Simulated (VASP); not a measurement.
# Neighbours in NbGa₃, shell by shell

NbGa₃ (space group I4/mmm, No. 139); a = 3.773 Å and c = 8.678 Å. The picture shows the structure after relaxing cell and atoms with PBEsol in VASP.

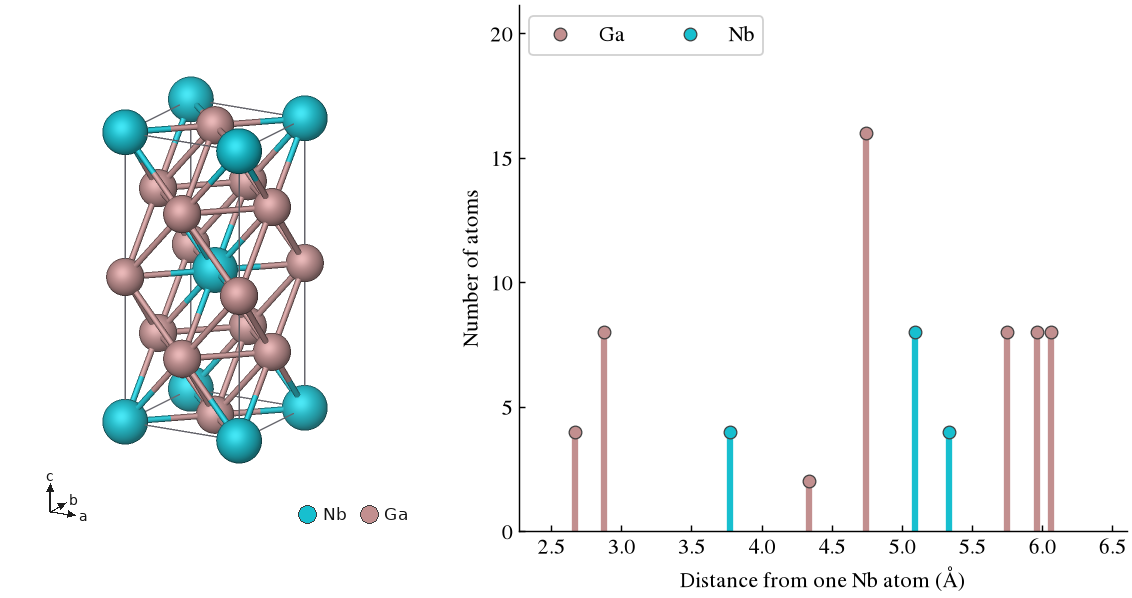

Counting outward from one Nb, the atoms come in shells: 4 Ga at 2.67 Å, 8 Ga at 2.88 Å, 4 Nb at 3.77 Å and 2 Ga at 4.34 Å. These are the distances at which a pair distribution function of the crystal peaks. The nearest other Nb atoms lie 3.77 Å away, 1.41 times as far as the first shell.

```
distance (Å)  element  atoms
       2.668       Ga      4
       2.875       Ga      8
       3.773       Nb      4
       4.339       Ga      2
       4.744       Ga     16
       5.094       Nb      8
       5.336       Nb      4
       5.750       Ga      8
       5.966       Ga      8
       6.062       Ga      8
```

The run (VASP, cell relaxation, PBEsol, NbGa3, 4 atoms, k-mesh 18×18×18, cutoff 520 eV) took 20 min on 4 MPI ranks of Intel Xeon 6975P-C (Granite Rapids), shared host.
